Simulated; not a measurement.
# Effective band structure of La₃Al

La₃Al, cubic, space group Pm3̄m (No. 221), a = 4.977 Å. The primitive cell is four times as large as that of a simpler lattice with one atom a cell, if the elements that take turns on its sites are counted as one. The map shows how much of each wave vector k of the small cell the states hold. For this picture levels are drawn 120 meV wide (full width at half height); dark means much weight. Calculated with the LDA+U functional (a plane-wave cutoff of 420 eV and 8 × 8 × 8 k-points). Zero is the Fermi level. Labels are those of the small cell's zone, taken as ideal.

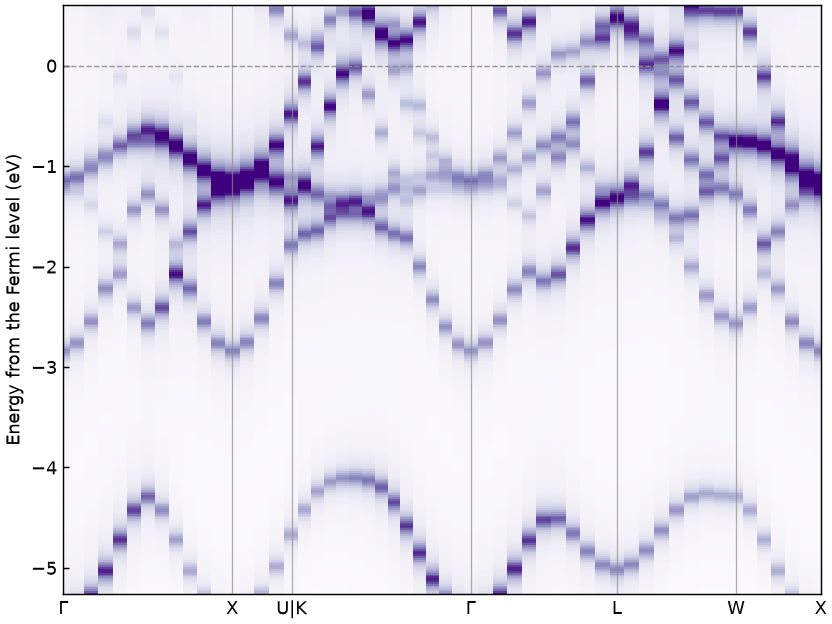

Between −5.0 eV and the Fermi level, 12 % of the weight lies in levels that hold at least 0.8 of a state (levels at one energy counted together), and 66 % in levels under half. So most of the filled weight in this range is shared among several levels. Deeper bands aren't counted, and may be mixed less or more.

## Questions

1. Why are some of the bands faint?

## Answers

1. The true cell is four times as large, so four wave vectors of the small cell fold onto one, and the order mixes their states. A state's shares over them add up to one. A state that is faint here has its weight at the others.

Spin–orbit coupling is left out. Whether La₃Al takes this structure at room conditions isn't tested here.

Measured cost: 10 s on 4 threads of Arm Neoverse V1, shared host (SCF, states at listed k-points, bands and DOS, LDA+U, La3Al, 4 atoms, k-mesh 8×8×8, cutoff 420 eV, dense mesh 10×10×10).
